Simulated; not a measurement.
**Geometry relaxation of Si16C16F (part 1 of 4)**

The run: geometry relaxation of Si16C16F (slab, 33 atoms in the cell). Method and program: DFT PBE, scalar-relativistic, plane waves, PAW, PAW set soft_1, spin-polarised.

The structure derives from an entry of the Crystallography Open Database. The input holds or restrains some coordinates. Forces given for the steps count only the free coordinates. Figures and captions count atoms from 1; the log counts them from 0 in places.

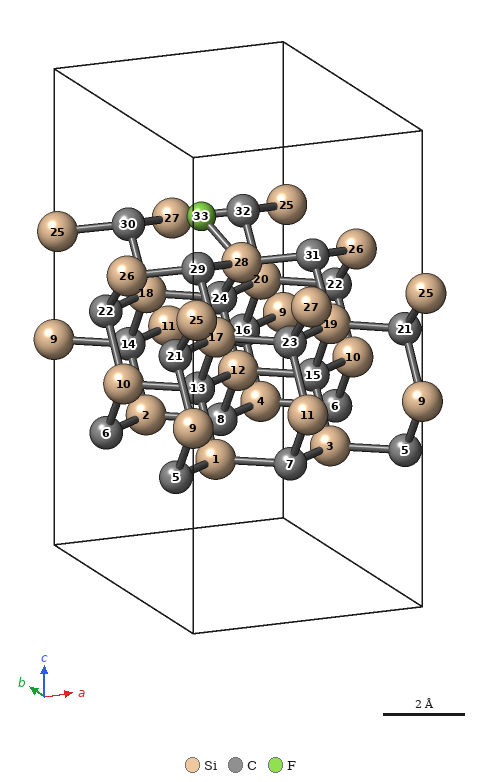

The input geometry (ball-and-stick view of the cell of the calculation, with the vacuum cut short, seen slightly off an axis; atoms are numbered from 1 in the order of the input). An atom can appear more than once, as a periodic image.

Input file:
```yaml
crystal:
  lattice:
    - [6.1934779705, 0.0, 0.0]
    - [0.0, 8.7589005442, 0.0]
    - [0.0, 0.0, 20.1332076664]
  atoms:
    - { symbol: Si, position: [0.25, 0.25, 0.1986767368] }
    - { symbol: Si, position: [0.25, 0.75, 0.1986767368] }
    - { symbol: Si, position: [0.75, 0.25, 0.1986767368] }
    - { symbol: Si, position: [0.75, 0.75, 0.1986767368] }
    - { symbol: C, position: [0.0, 0.125, 0.1986767368] }
    - { symbol: C, position: [0.0, 0.625, 0.1986767368] }
    - { symbol: C, position: [0.5, 0.125, 0.1986767368] }
    - { symbol: C, position: [0.5, 0.625, 0.1986767368] }
    - { symbol: Si, position: [0.0, 0.0, 0.2755829863] }
    - { symbol: Si, position: [0.0, 0.5, 0.2755829863] }
    - { symbol: Si, position: [0.5, 0.0, 0.2755829863] }
    - { symbol: Si, position: [0.5, 0.5, 0.2755829863] }
    - { symbol: C, position: [0.25, 0.375, 0.2755829863] }
    - { symbol: C, position: [0.25, 0.875, 0.2755829863] }
    - { symbol: C, position: [0.75, 0.375, 0.2755829863] }
    - { symbol: C, position: [0.75, 0.875, 0.2755829863] }
    - { symbol: Si, position: [0.25, 0.2485699709, 0.3554907306] }
    - { symbol: Si, position: [0.25, 0.7485699709, 0.3554907306] }
    - { symbol: Si, position: [0.75, 0.2485699709, 0.3554907306] }
    - { symbol: Si, position: [0.75, 0.7485699709, 0.3554907306] }
    - { symbol: C, position: [0.0, 0.1279711468, 0.3541649482] }
    - { symbol: C, position: [0.0, 0.6279711468, 0.3541649482] }
    - { symbol: C, position: [0.5, 0.1279711468, 0.3541649482] }
    - { symbol: C, position: [0.5, 0.6279711468, 0.3541649482] }
    - { symbol: Si, position: [0.0, 0.9749450658, 0.4168952598] }
    - { symbol: Si, position: [0.0, 0.4749450658, 0.4168952598] }
    - { symbol: Si, position: [0.5, 0.9749450658, 0.4168952598] }
    - { symbol: Si, position: [0.5, 0.4749450658, 0.4168952598] }
    - { symbol: C, position: [0.25, 0.3773688599, 0.4288043818] }
    - { symbol: C, position: [0.25, 0.8773688599, 0.4288043818] }
    - { symbol: C, position: [0.75, 0.3773688599, 0.4288043818] }
    - { symbol: C, position: [0.75, 0.8773688599, 0.4288043818] }
    - { symbol: F, position: [0.4166666667, 0.6273688599, 0.4615860433], spin: 1.0 }
basis:
  ecutwfc: 420
kpoints:
  mp_grid: { grid: [5, 3, 1] }
hamiltonian:
  xc: pbe
  pseudopotentials: { kind: paw, paw: { folder: soft_1 } }
scf:
  occupations: { method: gaussian, width: 0.05 }
output:
  forces: true
  eigenvalues: true
  populations: true
  write_density: true
  write_potential: true
  elf: true
  volumetric_format: npy
magnetization:
  spin_polarized: true
relax:
  adjacent_minimum: "off"
  f_tol: 0.025
  max_steps: 16
  constraints:
    - { sites: [0, 1, 2, 3, 4, 5, 6, 7, 8, 9, 10, 11, 12, 13, 14, 15, 16, 17, 18, 19, 20, 21, 22, 23, 24, 25, 26, 27, 28, 29, 30, 31] }
    - { sites: [32], fix: xy }
efield:
  axis: 3
  dipole_correction: true
  ramp_width: 0.04
```

Launch command:
```bash
dft run input.yaml --threads 4 --pin off --max-ram 12288MiB --backend cpu --events-out ev --progress --plain --runs-dir out
```

Log:
```
Engine: dft, x86_64-unknown-linux-gnu
Pseudopotentials: kind: paw
Pseudopotential: Si, paw, valence charge 4, recommended cutoff 420 eV (normal), [file]
Pseudopotential: C, paw, valence charge 4, recommended cutoff 420 eV (normal), [file]
Pseudopotential: F, paw, valence charge 7, recommended cutoff 420 eV (normal), [file]
Functional definition: PBE
  parameter kappa = 0.804
  parameter beta = 0.06672455060314922
  exchange = pbe_x(kappa = kappa, mu = beta*pi^2/3)
  correlation = pbe_c(beta = beta)
Crystal: 33 atoms, lattice volume = 1092.187 Å³
Basis set: ecut = 420 eV, 21339 PW (Γ), exchange–correlation on 90×120×270 points (8 copies of the dense FFT grid, shifted against one another)
Bands: 101, of which v1, the nominal top of the filled ones, is band 68 counted from 1 (67 counted from 0)
Symmetry: 1 space group operations
k-points: 8 of 15 (time reversal used)
Non-local potential: Si, projectors of the file, l = 0: 2, l = 1: 2, l = 2: 1
Non-local potential: C, projectors of the file, l = 0: 2, l = 1: 2, l = 2: 1
Non-local potential: F, projectors of the file, l = 0: 2, l = 1: 2, l = 2: 1
PAW form: soft (Blöchl's): semilocal exchange-correlation on the pseudo side does not see the compensation charge
PAW one-centre angular grid: Si, 110 points (default); XC on 64 Gauss nodes
PAW one-centre angular grid: C, 110 points (default); XC on 64 Gauss nodes
PAW one-centre angular grid: F, 110 points (default); XC on 64 Gauss nodes
Initial density: superposition of atomic densities (neutral atoms: chi_scale 0, normalization atom)
Starting moments: Σ|m| = 1 μB on 1 of 33 sites
Initial wavefunctions: pseudopotential atomic-orbital guess
Functional: x = pbe(κ = 0.804, μ = 0.2195149727645171), c = pbe(β = 0.06672455060314922)
SCF iter   1: F=—  HF=-15015.921599 eV  |F-HF|=—  |Δ(HF+E_count)|=         —  Δρ=4.62e-2 (↑4.35e-2 ↓4.62e-2)  dr2=1.28e2  dr2_m=1.09e0  M=0.121 μB ∫|m|=0.265 μB  β_m=0.30  ethr=3.10e-3  p=0.000 e·Å  D=3.70e-8 V/Å  ΔV_dip=-0.00 eV  dr2_dipole=3.38e0  V_vac-E_F(+/−)=9.23/9.23 eV  ⟨swp⟩=8.9  Hψ=9942  notcnv=0  defer=247
efield: sawtooth ramp at fractional position 0.8101 (placed from the atoms, in the widest stretch of the axis that holds none; the zero of the levels goes with the place), width 0.0400; the density the first Hamiltonian is built on has a dipole p = 0.000 e·Å; the dipole correction subtracts the counter field D = 3.70e-8 V/Å, which shifts the + side's vacuum level by -0.00 eV against the − side's; the planar-averaged density in the ramp window peaks in size at 1.4e-7 e/Å³
preconditioner: auto → LDOS  [metal: Δε(μ)=0.011 eV  Ē_g=11.777 eV  σ=0.050 eV  W_gap=0.12  n_scr=130 (ndim 8)  ℏωp=13.0 eV  f_vac=0.567  D(μ)=21.07/eV (n_scr^D=124)]
spin=Collinear: LDOS preconditioning applied to the charge; magnetization (m = ρ↑ − ρ↓) channel mixes plain (no charge-response kernel on spin).
SCF iter   2: F=—  HF=-14989.217667 eV  |F-HF|=—  |Δ(HF+E_count)|=    2.67e1  Δρ=2.60e-2 (↑2.37e-2 ↓2.60e-2)  dr2=3.62e1  dr2_m=5.64e-1  M=0.116 μB ∫|m|=0.223 μB  β_m=0.30  ethr=3.10e-3  p=-0.049 e·Å  D=-8.14e-3 V/Å  ΔV_dip=0.16 eV  dr2_dipole=2.11e-2  V_vac-E_F(+/−)=7.60/7.44 eV  ⟨swp⟩=4.6  Hψ=4189  notcnv=0  defer=446  κ⁻¹=1.0e0(r=1)
SCF iter   3: F=—  HF=-14981.747087 eV  |F-HF|=—  |Δ(HF+E_count)|=    7.47e0  Δρ=1.32e-2 (↑1.16e-2 ↓1.32e-2)  dr2=8.43e0  dr2_m=2.96e-1  M=0.257 μB ∫|m|=0.329 μB  β_m=0.30  ethr=3.10e-3  p=-0.178 e·Å  D=-2.95e-2 V/Å  ΔV_dip=0.59 eV  dr2_dipole=4.07e-1  V_vac-E_F(+/−)=6.52/5.93 eV  ⟨swp⟩=3.0  Hψ=3002  notcnv=0  defer=446  κ⁻¹=1.1e-1(r=2)
SCF iter   4: F=—  HF=-14981.029333 eV  |F-HF|=—  |Δ(HF+E_count)|=   7.18e-1  Δρ=8.88e-3 (↑7.31e-3 ↓8.88e-3)  dr2=4.66e0  dr2_m=1.64e-1  M=0.205 μB ∫|m|=0.277 μB  β_m=0.30  ethr=3.10e-3  p=-0.189 e·Å  D=-3.13e-2 V/Å  ΔV_dip=0.63 eV  dr2_dipole=2.83e-1  V_vac-E_F(+/−)=6.19/5.56 eV  ⟨swp⟩=2.9  Hψ=2117  notcnv=0  defer=446  κ⁻¹=1.2e-2(r=3)
SCF iter   5: F=—  HF=-14980.726267 eV  |F-HF|=—  |Δ(HF+E_count)|=   3.03e-1  Δρ=6.67e-3 (↑5.52e-3 ↓6.67e-3)  dr2=2.27e0  dr2_m=8.96e-2  M=0.384 μB ∫|m|=0.436 μB  β_m=0.30  ethr=3.10e-3  p=-0.166 e·Å  D=-2.75e-2 V/Å  ΔV_dip=0.55 eV  dr2_dipole=8.48e-3  V_vac-E_F(+/−)=6.00/5.44 eV  ⟨swp⟩=1.0  Hψ=1433  notcnv=0  defer=446  κ⁻¹=5.7e-3(r=4)
SCF iter   6: F=—  HF=-14980.482599 eV  |F-HF|=—  |Δ(HF+E_count)|=   2.44e-1  Δρ=3.67e-3 (↑3.44e-3 ↓3.67e-3)  dr2=5.21e-1  dr2_m=5.19e-2  M=0.563 μB ∫|m|=0.608 μB  β_m=0.30  ethr=1.68e-3  p=-0.132 e·Å  D=-2.19e-2 V/Å  ΔV_dip=0.44 eV  dr2_dipole=5.35e-4  V_vac-E_F(+/−)=5.77/5.33 eV  ⟨swp⟩=2.8  Hψ=2067  notcnv=0  defer=446  κ⁻¹=3.5e-4(r=5)
SCF iter   7: F=—  HF=-14980.468091 eV  |F-HF|=—  |Δ(HF+E_count)|=   1.45e-2  Δρ=3.26e-3 (↑1.97e-3 ↓3.26e-3)  dr2=4.74e-1  dr2_m=3.68e-2  M=0.702 μB ∫|m|=0.754 μB  β_m=0.48  ethr=3.86e-4  p=-0.185 e·Å  D=-3.06e-2 V/Å  ΔV_dip=0.62 eV  dr2_dipole=7.55e-2  V_vac-E_F(+/−)=5.78/5.17 eV  ⟨swp⟩=2.5  Hψ=2079  notcnv=0  defer=448
Mixer restart at iter 7: flushing history
spin-set hold released at iteration 7 (site moments contracting): the magnetisation degrees of freedom join the quasi-Newton model from the next iteration; the mixer history was flushed
SCF iter   8: F=—  HF=-14980.480255 eV  |F-HF|=—  |Δ(HF+E_count)|=   1.22e-2  Δρ=2.97e-3 (↑1.47e-3 ↓2.97e-3)  dr2=3.99e-1  dr2_m=2.59e-2  M=0.936 μB ∫|m|=1.008 μB  β_m=0.54  ethr=3.51e-4  p=-0.194 e·Å  D=-3.22e-2 V/Å  ΔV_dip=0.65 eV  dr2_dipole=6.05e-2  V_vac-E_F(+/−)=5.79/5.14 eV  ⟨swp⟩=1.0  Hψ=1166  notcnv=0  defer=448
density mixer auto → msr1: a metal under ldos (density of states about μ 0.91 of a free-electron gas's, 130 screened modes)
SCF iter   9: F=—  HF=-14980.504873 eV  |F-HF|=—  |Δ(HF+E_count)|=   2.46e-2  Δρ=1.80e-3 (↑1.49e-3 ↓1.80e-3)  dr2=3.65e-1  dr2_m=3.57e-3  M=1.000 μB ∫|m|=1.336 μB  β_m=0.67  ethr=2.95e-4  p=-0.231 e·Å  D=-3.83e-2 V/Å  ΔV_dip=0.77 eV  dr2_dipole=5.58e-2  V_vac-E_F(+/−)=5.75/4.98 eV  ⟨swp⟩=2.4  Hψ=1971  notcnv=0  defer=450
SCF iter  10: F=—  HF=-14980.475332 eV  |F-HF|=—  |Δ(HF+E_count)|=   2.95e-2  Δρ=1.61e-3 (↑1.61e-3 ↓1.05e-3)  dr2=1.37e-1  dr2_m=7.45e-3  M=1.000 μB ∫|m|=1.457 μB  β_m=0.83  ethr=2.70e-4  p=-0.258 e·Å  D=-4.27e-2 V/Å  ΔV_dip=0.86 eV  dr2_dipole=1.36e-2  V_vac-E_F(+/−)=5.78/4.92 eV  ⟨swp⟩=1.9  Hψ=1430  notcnv=0  defer=450
SCF iter  11: F=—  HF=-14980.479606 eV  |F-HF|=—  |Δ(HF+E_count)|=   4.27e-3  Δρ=4.45e-4 (↑4.45e-4 ↓4.15e-4)  dr2=2.57e-3  dr2_m=1.40e-3  M=0.997 μB ∫|m|=1.430 μB  β_m=0.85  ethr=1.01e-4  p=-0.263 e·Å  D=-4.36e-2 V/Å  ΔV_dip=0.88 eV  dr2_dipole=7.36e-7  V_vac-E_F(+/−)=5.84/4.97 eV  ⟨swp⟩=1.8  Hψ=1559  notcnv=0  defer=450
SCF iter  12: F=—  HF=-14980.482808 eV  |F-HF|=—  |Δ(HF+E_count)|=   3.20e-3  Δρ=4.72e-4 (↑1.64e-4 ↓4.72e-4)  dr2=8.69e-3  dr2_m=8.11e-4  M=0.998 μB ∫|m|=1.446 μB  β_m=0.85  ethr=1.90e-6  p=-0.262 e·Å  D=-4.34e-2 V/Å  ΔV_dip=0.87 eV  dr2_dipole=1.97e-3  V_vac-E_F(+/−)=5.84/4.96 eV  ⟨swp⟩=3.1  Hψ=3336  notcnv=0  defer=450
SCF iter  13: F=—  HF=-14980.483354 eV  |F-HF|=—  |Δ(HF+E_count)|=   5.46e-4  Δρ=1.71e-4 (↑1.33e-4 ↓1.71e-4)  dr2=1.22e-3  dr2_m=1.40e-4  M=1.000 μB ∫|m|=1.463 μB  β_m=0.86  ethr=1.90e-6  p=-0.253 e·Å  D=-4.18e-2 V/Å  ΔV_dip=0.84 eV  dr2_dipole=1.20e-4  V_vac-E_F(+/−)=5.83/4.99 eV  ⟨swp⟩=2.0  Hψ=2101  notcnv=0  defer=450
SCF iter  14: F=—  HF=-14980.483615 eV  |F-HF|=—  |Δ(HF+E_count)|=   2.61e-4  Δρ=1.23e-4 (↑6.14e-5 ↓1.23e-4)  dr2=5.24e-4  dr2_m=4.29e-5  M=1.000 μB ∫|m|=1.499 μB  β_m=0.83  ethr=9.02e-7  p=-0.256 e·Å  D=-4.24e-2 V/Å  ΔV_dip=0.85 eV  dr2_dipole=4.48e-5  V_vac-E_F(+/−)=5.83/4.98 eV  ⟨swp⟩=2.1  Hψ=2154  notcnv=0  defer=450
SCF iter  15: F=—  HF=-14980.483707 eV  |F-HF|=—  |Δ(HF+E_count)|=   9.14e-5  Δρ=5.07e-5 (↑4.74e-5 ↓5.07e-5)  dr2=1.85e-4  dr2_m=1.12e-5  M=1.000 μB ∫|m|=1.519 μB  β_m=0.73  ethr=3.88e-7  p=-0.254 e·Å  D=-4.20e-2 V/Å  ΔV_dip=0.85 eV  dr2_dipole=2.09e-5  V_vac-E_F(+/−)=5.83/4.98 eV  ⟨swp⟩=2.0  Hψ=2043  notcnv=0  defer=450
SCF iter  16: F=—  HF=-14980.483726 eV  |F-HF|=—  |Δ(HF+E_count)|=   1.91e-5  Δρ=2.99e-5 (↑2.49e-5 ↓2.99e-5)  dr2=3.40e-5  dr2_m=4.43e-6  M=1.000 μB ∫|m|=1.531 μB  β_m=0.73  ethr=1.37e-7  p=-0.254 e·Å  D=-4.22e-2 V/Å  ΔV_dip=0.85 eV  dr2_dipole=6.76e-7  V_vac-E_F(+/−)=5.83/4.98 eV  ⟨swp⟩=2.3  Hψ=2095  notcnv=0  defer=450
SCF iter  17: F=—  HF=-14980.483738 eV  |F-HF|=—  |Δ(HF+E_count)|=   1.18e-5  Δρ=2.24e-5 (↑1.43e-5 ↓2.24e-5)  dr2=1.23e-5  dr2_m=2.18e-6  M=1.000 μB ∫|m|=1.537 μB  β_m=0.86  ethr=1.16e-8  p=-0.254 e·Å  D=-4.21e-2 V/Å  ΔV_dip=0.85 eV  dr2_dipole=3.57e-7  V_vac-E_F(+/−)=5.83/4.98 eV  ⟨swp⟩=43.4  Hψ=25238  notcnv=0
SCF iter  18: F=—  HF=-14980.483745 eV  |F-HF|=—  |Δ(HF+E_count)|=   7.42e-6  Δρ=1.43e-5 (↑8.47e-6 ↓1.43e-5)  dr2=6.79e-6  dr2_m=6.90e-7  M=1.000 μB ∫|m|=1.542 μB  β_m=0.78  ethr=9.10e-9  p=-0.255 e·Å  D=-4.22e-2 V/Å  ΔV_dip=0.85 eV  dr2_dipole=2.63e-7  V_vac-E_F(+/−)=5.83/4.98 eV  ⟨swp⟩=21.5  Hψ=16057  notcnv=0
SCF iter  19: F=—  HF=-14980.483747 eV  |F-HF|=—  |Δ(HF+E_count)|=   1.59e-6  Δρ=7.04e-6 (↑7.04e-6 ↓6.24e-6)  dr2=1.56e-6  dr2_m=2.99e-7  M=1.000 μB ∫|m|=1.545 μB  β_m=0.77  ethr=5.03e-9  p=-0.254 e·Å  D=-4.21e-2 V/Å  ΔV_dip=0.85 eV  dr2_dipole=4.43e-8  V_vac-E_F(+/−)=5.83/4.98 eV  ⟨swp⟩=19.6  Hψ=15055  notcnv=0
SCF iter  20: F=—  HF=-14980.483748 eV  |F-HF|=—  |Δ(HF+E_count)|=   1.69e-6  Δρ=5.42e-6 (↑3.48e-6 ↓5.42e-6)  dr2=4.68e-7  dr2_m=1.61e-7  M=1.000 μB ∫|m|=1.548 μB  β_m=0.71  ethr=1.16e-9  p=-0.254 e·Å  D=-4.21e-2 V/Å  ΔV_dip=0.85 eV  dr2_dipole=1.81e-8  V_vac-E_F(+/−)=5.82/4.98 eV  ⟨swp⟩=17.8  Hψ=14432  notcnv=0
SCF iter  21: F=—  HF=-14980.483749 eV  |F-HF|=—  |Δ(HF+E_count)|=   6.59e-7  Δρ=4.58e-6 (↑1.97e-6 ↓4.58e-6)  dr2=2.63e-7  dr2_m=9.76e-8  M=1.000 μB ∫|m|=1.549 μB  β_m=0.85  ethr=3.47e-10  p=-0.254 e·Å  D=-4.21e-2 V/Å  ΔV_dip=0.85 eV  dr2_dipole=1.33e-8  V_vac-E_F(+/−)=5.82/4.98 eV  ⟨swp⟩=15.4  Hψ=12964  notcnv=0
SCF iter  22: F=-14980.483749 eV  HF=-14980.483749 eV  |F-HF|=4.70e-8  |Δ(HF+E_count)|=   2.73e-7  Δρ=3.07e-6 (↑1.27e-6 ↓3.07e-6)  dr2=1.75e-7  dr2_m=3.88e-8  M=1.000 μB ∫|m|=1.550 μB  ethr=1.95e-10  p=-0.254 e·Å  D=-4.21e-2 V/Å  ΔV_dip=0.85 eV  dr2_dipole=6.57e-9  V_vac-E_F(+/−)=5.82/4.98 eV  ⟨swp⟩=15.0  Hψ=12812  notcnv=0
SCF 1 converged in 22 iterations: F = -14980.483749 eV  dr2 = 1.75e-7
  greatest PAW one-centre occupation: 0.934 electrons in one spin orbital (limit 2), on the F atom at site 32 (counted from 0), in its partial waves of l = 0
relax step   1: F+E_penalty+E_count = -14980.48374933 eV  Δ(F+E_penalty+E_count) = +0.000e0 eV  max|allowed force component| = 2.665e0 eV/Å  Δτ_max = 0.0000 Å  (22 SCF iters, dr2 threshold 1.56e-5 eV, accepted)
Initial density: handed on by an earlier stage of this run
Starting moments: Σ|m| = 1 μB on 1 of 33 sites; this step starts from the density that it was given
Initial wavefunctions: those handed on with the density
iter 1 solved again at ethr=2.96e-5 eV; its pass at ethr=3.10e-3 eV (dr2=4.00e-2 eV) is discarded
```

The PBE relaxation behind this (33 atoms in its input) took 4.6 min (wall time) on 4 threads of Intel Xeon 6975P-C (Granite Rapids), with a peak memory of 3.2 GiB. The host was shared with other jobs. The program was a development build.
